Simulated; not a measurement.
Single-point calculation of Sn$_{12}$O (part 1 of 2)

The run: single-point calculation of Sn$_{12}$O (slab, 13 atoms in the cell). Method and program: DFT PBE, scalar-relativistic, plane waves, PAW, no spin polarisation.

The structure derives from an entry of the Crystallography Open Database. It belongs to a series of runs on one base structure; here: O lifted by +3.00 A from its best place. Figures and captions count atoms from 1; the log counts them from 0 in places.

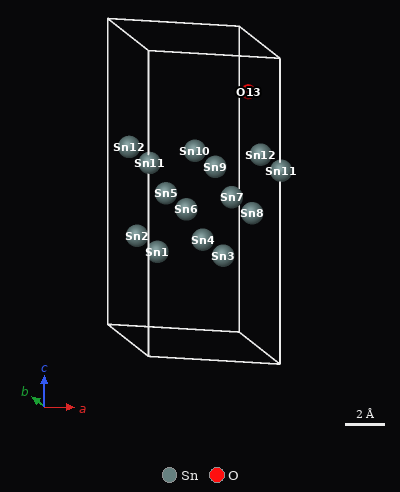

Fig. 1: The structure as given in the input (ball-and-stick view of the cell of the calculation, with the vacuum cut short, seen slightly off an axis; atoms are numbered from 1 in the order of the input). An atom can appear more than once, as a periodic image.

The input
```yaml
crystal:
  lattice:
    - [6.9621647617, 0.0, 0.0]
    - [-3.4810823808, 5.7835830949, 0.0]
    - [0.0, 0.0, 24.559837203]
  atoms:
    - { symbol: Sn, position: [0.1811359475, 0.3622718951, 0.3460934993] }
    - { symbol: Sn, position: [0.1811359476, 0.8622718951, 0.3460934993] }
    - { symbol: Sn, position: [0.6811359476, 0.3622718951, 0.3460934993] }
    - { symbol: Sn, position: [0.6811359476, 0.8622718951, 0.3460934993] }
    - { symbol: Sn, position: [0.3524382518, 0.7048765036, 0.4523810321] }
    - { symbol: Sn, position: [0.3524382518, 0.2048765036, 0.4523810321] }
    - { symbol: Sn, position: [0.8524382518, 0.7048765036, 0.4523810321] }
    - { symbol: Sn, position: [0.8524382518, 0.2048765036, 0.4523810321] }
    - { symbol: Sn, position: [0.5231142393, 0.0462284786, 0.5588064678] }
    - { symbol: Sn, position: [0.5231142393, 0.5462284786, 0.5588064678] }
    - { symbol: Sn, position: [0.0231142393, 0.0462284786, 0.5588064678] }
    - { symbol: Sn, position: [0.0231142393, 0.5462284786, 0.5588064678] }
    - { symbol: O, position: [0.7731142393, 0.0462284786, 0.7264314751] }
basis:
  ecutwfc: 420
kpoints:
  mp_grid: { grid: [5, 5, 1] }
hamiltonian:
  xc: pbe
scf:
  occupations: { method: gaussian, width: 0.1 }
output:
  forces: true
  stress: true
  eigenvalues: true
  write_density: true
  write_potential: true
  elf: true
  volumetric_format: npy
efield:
  axis: 3
  dipole_correction: true
  ramp_width: 0.04
```

Hardware: 4 threads of Intel Xeon @ 2.50GHz (Skylake/Cascade Lake), 189 GiB of memory available, shared host.

Run as:
```bash
dft run input.yaml --threads 4 --pin off --max-ram 10240MiB --backend cpu --events-out ev --progress --plain --runs-dir out
```

What the program printed
```
Engine: dft, x86_64-unknown-linux-gnu
Pseudopotentials: kind: paw
Pseudopotential: Sn, paw, valence charge 14, recommended cutoff 420 eV (normal), Sn.paw
Pseudopotential: O, paw, valence charge 6, recommended cutoff 420 eV (normal), O.paw
Functional definition: PBE
  parameter kappa = 0.804
  parameter beta = 0.06672455060314922
  exchange = pbe_x(kappa = kappa, mu = beta*pi^2/3)
  correlation = pbe_c(beta = beta)
Crystal: 13 atoms, lattice volume = 988.933 Å³
Basis set: ecut = 420 eV, 19367 PW (Γ), exchange–correlation on 96×96×360 points (8 copies of the dense FFT grid, shifted against one another)
Bands: 105, of which v1, the nominal top of the filled ones, is band 87 counted from 1 (86 counted from 0)
Symmetry: 2 space group operations
Space group: Cm (ITA 8), of the structure as read, at distance tolerance 1.0e-4 Å
k-points: 9 of 25 (time reversal used)
Non-local potential: Sn, projectors of the file, l = 0: 2, l = 1: 2, l = 2: 2, l = 3: 2
Non-local potential: O, projectors of the file, l = 0: 2, l = 1: 2, l = 2: 1
PAW form: soft (Blöchl's): semilocal exchange-correlation on the pseudo side does not see the compensation charge
PAW one-centre angular grid: Sn, 590 points (default); XC on 64 Gauss nodes
PAW one-centre angular grid: O, 110 points (default); XC on 64 Gauss nodes
Initial density: superposition of atomic densities (neutral atoms: chi_scale 0, normalization atom), corrected by the library's trained network
Initial wavefunctions: pseudopotential atomic-orbital guess
Functional: x = pbe(κ = 0.804, μ = 0.2195149727645171), c = pbe(β = 0.06672455060314922)
SCF iter   1: F=—  HF=-72855.985511 eV  |F-HF|=—  |Δ(HF+E_count)|=         —  Δρ=3.81e-2  dr2=4.73e1  ethr=1.77e-3  p=-0.216 e·Å  D=-3.95e-2 V/Å  ΔV_dip=0.97 eV  dr2_dipole=1.47e1  V_vac-E_F(+/−)=5.16/4.19 eV  ⟨swp⟩=7.8  Hψ=3711  notcnv=0
efield: sawtooth ramp at fractional position 0.0163 (placed from the atoms, in the widest stretch of the axis that holds none; the zero of the levels goes with the place), width 0.0400; the density the first Hamiltonian is built on has a dipole p = -0.216 e·Å; the dipole correction subtracts the counter field D = -3.95e-2 V/Å, which shifts the + side's vacuum level by +0.97 eV against the − side's; the planar-averaged density in the ramp window peaks in size at 5.0e-5 e/Å³
preconditioner: auto → LDOS  [metal: Δε(μ)=0.058 eV  Ē_g=18.400 eV  σ=0.100 eV  W_gap=0.30  n_scr=134 (ndim 8)  ℏωp=15.6 eV  f_vac=0.594  D(μ)=3.51/eV (n_scr^D=6)  β→1.0]
SCF iter   2: F=—  HF=-73102.189548 eV  |F-HF|=—  |Δ(HF+E_count)|=    2.46e2  Δρ=1.61e-1  dr2=9.39e2  ethr=1.77e-3  p=-5.736 e·Å  D=-1.05e0 V/Å  ΔV_dip=25.77 eV  dr2_dipole=3.39e2  V_vac-E_F(+/−)=28.22/2.44 eV  ⟨swp⟩=7.3  Hψ=2250  notcnv=0  defer=79  recentre
SCF iter   3: F=—  HF=-72865.961694 eV  |F-HF|=—  |Δ(HF+E_count)|=    2.36e2  Δρ=8.88e-2  dr2=2.68e2  ethr=1.77e-3  p=-1.224 e·Å  D=-2.24e-1 V/Å  ΔV_dip=5.50 eV  dr2_dipole=8.99e1  V_vac-E_F(+/−)=8.81/3.31 eV  ⟨swp⟩=5.0  Hψ=2144  notcnv=0  defer=85
SCF iter   4: F=—  HF=-72850.291910 eV  |F-HF|=—  |Δ(HF+E_count)|=    1.57e1  Δρ=7.18e-2  dr2=1.70e2  ethr=1.77e-3  p=-0.769 e·Å  D=-1.41e-1 V/Å  ΔV_dip=3.45 eV  dr2_dipole=5.54e1  V_vac-E_F(+/−)=6.94/3.49 eV  ⟨swp⟩=3.0  Hψ=1427  notcnv=0  defer=73
SCF iter   5: F=—  HF=-72854.414219 eV  |F-HF|=—  |Δ(HF+E_count)|=    4.12e0  Δρ=3.55e-2  dr2=4.39e1  ethr=1.77e-3  p=-0.314 e·Å  D=-5.75e-2 V/Å  ΔV_dip=1.41 eV  dr2_dipole=1.42e1  V_vac-E_F(+/−)=5.56/4.15 eV  ⟨swp⟩=3.0  Hψ=1320  notcnv=0  defer=67
SCF iter   6: F=—  HF=-72849.878201 eV  |F-HF|=—  |Δ(HF+E_count)|=    4.54e0  Δρ=2.64e-2  dr2=3.10e1  ethr=1.77e-3  p=-0.660 e·Å  D=-1.21e-1 V/Å  ΔV_dip=2.96 eV  dr2_dipole=1.08e1  V_vac-E_F(+/−)=7.03/4.07 eV  ⟨swp⟩=2.0  Hψ=1390  notcnv=0  defer=61
SCF iter   7: F=—  HF=-72849.605323 eV  |F-HF|=—  |Δ(HF+E_count)|=   2.73e-1  Δρ=2.30e-2  dr2=2.49e1  ethr=1.77e-3  p=-0.680 e·Å  D=-1.24e-1 V/Å  ΔV_dip=3.06 eV  dr2_dipole=8.87e0  V_vac-E_F(+/−)=7.09/4.03 eV  ⟨swp⟩=1.0  Hψ=1089  notcnv=0  defer=62
SCF iter   8: F=—  HF=-72852.199928 eV  |F-HF|=—  |Δ(HF+E_count)|=    2.59e0  Δρ=3.16e-2  dr2=3.88e1  ethr=1.77e-3  p=-0.466 e·Å  D=-8.52e-2 V/Å  ΔV_dip=2.09 eV  dr2_dipole=1.30e1  V_vac-E_F(+/−)=6.22/4.12 eV  ⟨swp⟩=2.0  Hψ=1063  notcnv=0  defer=62
SCF iter   9: F=—  HF=-72850.634872 eV  |F-HF|=—  |Δ(HF+E_count)|=    1.57e0  Δρ=2.99e-2  dr2=3.54e1  ethr=1.77e-3  p=-0.626 e·Å  D=-1.15e-1 V/Å  ΔV_dip=2.81 eV  dr2_dipole=1.21e1  V_vac-E_F(+/−)=6.84/4.02 eV  ⟨swp⟩=1.0  Hψ=1089  notcnv=0  defer=58
SCF iter  10: F=—  HF=-72850.301867 eV  |F-HF|=—  |Δ(HF+E_count)|=   3.33e-1  Δρ=3.02e-2  dr2=3.48e1  ethr=1.77e-3  p=-0.675 e·Å  D=-1.24e-1 V/Å  ΔV_dip=3.03 eV  dr2_dipole=1.17e1  V_vac-E_F(+/−)=7.04/4.00 eV  ⟨swp⟩=1.0  Hψ=1037  notcnv=0  defer=59
SCF iter  11: F=—  HF=-72849.524236 eV  |F-HF|=—  |Δ(HF+E_count)|=   7.78e-1  Δρ=2.48e-2  dr2=2.41e1  ethr=1.77e-3  p=-0.763 e·Å  D=-1.40e-1 V/Å  ΔV_dip=3.43 eV  dr2_dipole=8.24e0  V_vac-E_F(+/−)=7.37/3.94 eV  ⟨swp⟩=1.0  Hψ=906  notcnv=0  defer=62
SCF iter  12: F=—  HF=-72849.536657 eV  |F-HF|=—  |Δ(HF+E_count)|=   1.24e-2  Δρ=3.68e-2  dr2=4.73e1  ethr=1.77e-3  p=-0.887 e·Å  D=-1.62e-1 V/Å  ΔV_dip=3.99 eV  dr2_dipole=1.54e1  V_vac-E_F(+/−)=7.51/3.53 eV  ⟨swp⟩=1.1  Hψ=1042  notcnv=0  defer=70
SCF iter  13: F=—  HF=-72849.560087 eV  |F-HF|=—  |Δ(HF+E_count)|=   2.34e-2  Δρ=2.72e-2  dr2=2.69e1  ethr=1.77e-3  p=-0.781 e·Å  D=-1.43e-1 V/Å  ΔV_dip=3.51 eV  dr2_dipole=8.93e0  V_vac-E_F(+/−)=7.46/3.95 eV  ⟨swp⟩=1.3  Hψ=919  notcnv=0  defer=67
SCF iter  14: F=—  HF=-72849.353762 eV  |F-HF|=—  |Δ(HF+E_count)|=   2.06e-1  Δρ=1.87e-2  dr2=1.22e1  ethr=1.77e-3  p=-0.866 e·Å  D=-1.59e-1 V/Å  ΔV_dip=3.89 eV  dr2_dipole=3.95e0  V_vac-E_F(+/−)=7.52/3.62 eV  ⟨swp⟩=1.1  Hψ=1046  notcnv=0  defer=63
SCF iter  15: F=—  HF=-72849.292807 eV  |F-HF|=—  |Δ(HF+E_count)|=   6.10e-2  Δρ=1.01e-3  dr2=2.50e-2  ethr=1.77e-3  p=-0.847 e·Å  D=-1.55e-1 V/Å  ΔV_dip=3.81 eV  dr2_dipole=5.20e-3  V_vac-E_F(+/−)=7.52/3.71 eV  ⟨swp⟩=1.0  Hψ=906  notcnv=0  defer=63
SCF iter  16: F=—  HF=-72849.294969 eV  |F-HF|=—  |Δ(HF+E_count)|=   2.16e-3  Δρ=5.25e-3  dr2=9.30e-1  ethr=1.43e-5  p=-0.856 e·Å  D=-1.57e-1 V/Å  ΔV_dip=3.85 eV  dr2_dipole=2.91e-1  V_vac-E_F(+/−)=7.53/3.68 eV  ⟨swp⟩=2.0  Hψ=1016  notcnv=0  defer=72
SCF iter  17: F=—  HF=-72849.291652 eV  |F-HF|=—  |Δ(HF+E_count)|=   3.32e-3  Δρ=3.19e-3  dr2=3.57e-1  ethr=1.43e-5  p=-0.859 e·Å  D=-1.57e-1 V/Å  ΔV_dip=3.86 eV  dr2_dipole=1.13e-1  V_vac-E_F(+/−)=7.54/3.68 eV  ⟨swp⟩=1.2  Hψ=887  notcnv=0  defer=72
SCF iter  18: F=—  HF=-72849.289674 eV  |F-HF|=—  |Δ(HF+E_count)|=   1.98e-3  Δρ=6.86e-4  dr2=1.62e-2  ethr=1.43e-5  p=-0.858 e·Å  D=-1.57e-1 V/Å  ΔV_dip=3.86 eV  dr2_dipole=5.79e-3  V_vac-E_F(+/−)=7.55/3.69 eV  ⟨swp⟩=1.3  Hψ=1050  notcnv=0  defer=67
SCF iter  19: F=—  HF=-72849.289642 eV  |F-HF|=—  |Δ(HF+E_count)|=   3.17e-5  Δρ=5.49e-4  dr2=1.02e-2  ethr=9.30e-6  p=-0.860 e·Å  D=-1.57e-1 V/Å  ΔV_dip=3.86 eV  dr2_dipole=3.61e-3  V_vac-E_F(+/−)=7.55/3.69 eV  ⟨swp⟩=1.4  Hψ=912  notcnv=0  defer=63
SCF iter  20: F=—  HF=-72849.289603 eV  |F-HF|=—  |Δ(HF+E_count)|=   3.95e-5  Δρ=4.24e-4  dr2=3.29e-3  ethr=5.85e-6  p=-0.862 e·Å  D=-1.58e-1 V/Å  ΔV_dip=3.87 eV  dr2_dipole=1.07e-3  V_vac-E_F(+/−)=7.56/3.68 eV  ⟨swp⟩=1.8  Hψ=949  notcnv=0  defer=63
SCF iter  21: F=—  HF=-72849.289577 eV  |F-HF|=—  |Δ(HF+E_count)|=   2.59e-5  Δρ=2.41e-4  dr2=1.98e-3  ethr=1.89e-6  p=-0.862 e·Å  D=-1.58e-1 V/Å  ΔV_dip=3.87 eV  dr2_dipole=6.96e-4  V_vac-E_F(+/−)=7.56/3.68 eV  ⟨swp⟩=1.8  Hψ=975  notcnv=0  defer=63
SCF iter  22: F=—  HF=-72849.289556 eV  |F-HF|=—  |Δ(HF+E_count)|=   2.10e-5  Δρ=2.40e-5  dr2=6.53e-6  ethr=1.14e-6  p=-0.863 e·Å  D=-1.58e-1 V/Å  ΔV_dip=3.88 eV  dr2_dipole=5.15e-8  V_vac-E_F(+/−)=7.56/3.68 eV  ⟨swp⟩=1.4  Hψ=932  notcnv=0  defer=63
SCF iter  23: F=—  HF=-72849.289499 eV  |F-HF|=—  |Δ(HF+E_count)|=   5.67e-5  Δρ=1.39e-5  dr2=2.37e-6  ethr=3.75e-9  p=-0.863 e·Å  D=-1.58e-1 V/Å  ΔV_dip=3.88 eV  dr2_dipole=3.33e-7  V_vac-E_F(+/−)=7.56/3.68 eV  ⟨swp⟩=2.0  Hψ=1144  notcnv=0  defer=63
SCF iter  24: F=—  HF=-72849.289500 eV  |F-HF|=—  |Δ(HF+E_count)|=   4.03e-7  Δρ=1.51e-5  dr2=1.08e-6  ethr=1.36e-9  p=-0.864 e·Å  D=-1.58e-1 V/Å  ΔV_dip=3.88 eV  dr2_dipole=3.22e-10  V_vac-E_F(+/−)=7.56/3.68 eV  ⟨swp⟩=2.1  Hψ=1136  notcnv=0  defer=63
SCF iter  25: F=—  HF=-72849.289500 eV  |F-HF|=—  |Δ(HF+E_count)|=   1.08e-7  Δρ=1.69e-5  dr2=2.57e-6  ethr=6.23e-10  p=-0.864 e·Å  D=-1.58e-1 V/Å  ΔV_dip=3.88 eV  dr2_dipole=3.96e-7  V_vac-E_F(+/−)=7.56/3.68 eV  ⟨swp⟩=2.0  Hψ=1125  notcnv=0  defer=63  recentre
SCF iter  26: F=—  HF=-72849.289500 eV  |F-HF|=—  |Δ(HF+E_count)|=   3.08e-8  Δρ=5.64e-6  dr2=4.29e-7  ethr=6.23e-10  p=-0.864 e·Å  D=-1.58e-1 V/Å  ΔV_dip=3.88 eV  dr2_dipole=5.31e-8  V_vac-E_F(+/−)=7.56/3.68 eV  ⟨swp⟩=1.3  Hψ=900  notcnv=0  defer=63
SCF iter  27: F=-72849.289500 eV  HF=-72849.289500 eV  |F-HF|=7.45e-9  |Δ(HF+E_count)|=    0.00e0  Δρ=2.71e-6  dr2=1.00e-7  ethr=5.75e-11  p=-0.864 e·Å  D=-1.58e-1 V/Å  ΔV_dip=3.88 eV  dr2_dipole=6.68e-9  V_vac-E_F(+/−)=7.56/3.68 eV  ⟨swp⟩=22.1  Hψ=8732  notcnv=0
SCF 1 converged in 27 iterations: F = -72849.289500 eV  dr2 = 1.00e-7
  greatest PAW one-centre occupation: 0.991 electrons in one spin orbital (limit 2), on the Sn atom at site 10 (counted from 0), in its partial waves of l = 2
```

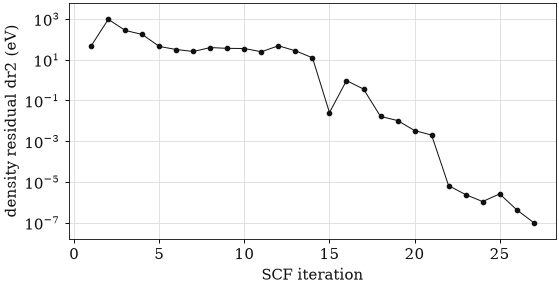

Fig. 2: Convergence of the self-consistent field: density residual dr2 against the SCF iteration. The residual falls unevenly and jumps up by a factor of two or more 3 times on the way down.

```
WARN: The output density's exchange-correlation potential varies sharply where the density is thin. Do not read a vacuum level from v_tot or v_xc, or from such a field of the output density. On a cell that repeats whose density bears no net charge and no dipole along the vacuum's axis use v_es (v_loc + v_h of the components); under efield.dipole_correction with no amplitude use v_es + v_field, which holds any external_charges[].barrier, or the levels of the report's work_function block, which leave it out; under a non-zero efield.amplitude the vacuum is tilted and has no level; on a cell that repeats and bears such a dipole with no correction it is tilted too, and efield.dipole_correction with no amplitude gives each side of its ramp a level where efield: is served; in a cell that repeats whose density bears a net charge (total_charge, or a fill off its count) it is curved and has none; of a slab under crystal.periodic whose density bears no net charge use v_es, which has a level on each side, short of where the two are joined; of another it falls or rises all the way out and has none; of a slab beside external_charges read slab_vacuum_level instead, which it has where they leave it neutral. The grid or the basis barely resolves most such structure, and the values can differ between equally converged runs; as a rule a tighter scf.convergence.dr2_threshold does not remove it. Where the density itself ripples (under the LDA too) a higher basis.ecutwfc lessens it. The files hold the spikes' plane waves up to the density's cutoff. Files: v_tot_of_output_density and the like, and their columns of v_z.tsv (output.write_potential); v_xc_of_output_density and the like, and their columns of v_comp_z.tsv (output.write_potential_components). Measured: with its Gaussian average of σ = 0.25 Å subtracted twice, the exchange-correlation potential is over 0.1 eV at 2388 of the grid points where the equally averaged density (valence and model cores) is under 1e-3 e/Å³, and 0.638 eV at the most among them, at an averaged density of 1.1e-4 e/Å³. The input density's (outcome.potential() and, of a run that writes arrays, v_tot and v_xc) is over 0.1 eV, so measured, at 2496 points of its own thin density, 0.638 eV at the most. See output.write_potential in the manual, Limitations
SCF converged after 27 iterations
Free energy (F): -72849.289500 eV
Harris-Foulkes:  -72849.289500 eV  (|F-HF|=7.45e-9)
Internal energy: -72849.129608 eV  (E = F + TS)
E sigma→0 (E₀):  -72849.209554 eV
Entropy (-TS):   -0.159892 eV (-12.299 meV/atom)
Fermi energy:    -0.134552 eV
Dipole field:    D = -0.158030 V/Å  (p = -0.863664 e·Å, saw-weighted, corrected)
Work function:   Φ+ = 7.5599 eV   Φ− = 3.6787 eV
Levels:          The Fermi level and band energies are counted from a zero that moves with the ramp; work functions are not
```

The PBE single point behind this (13 atoms in its input) took 96 s (wall time) on 4 threads of Intel Xeon at 2.5 GHz (Skylake/Cascade Lake). The machine was shared, so the time is rough. The program was a development build.
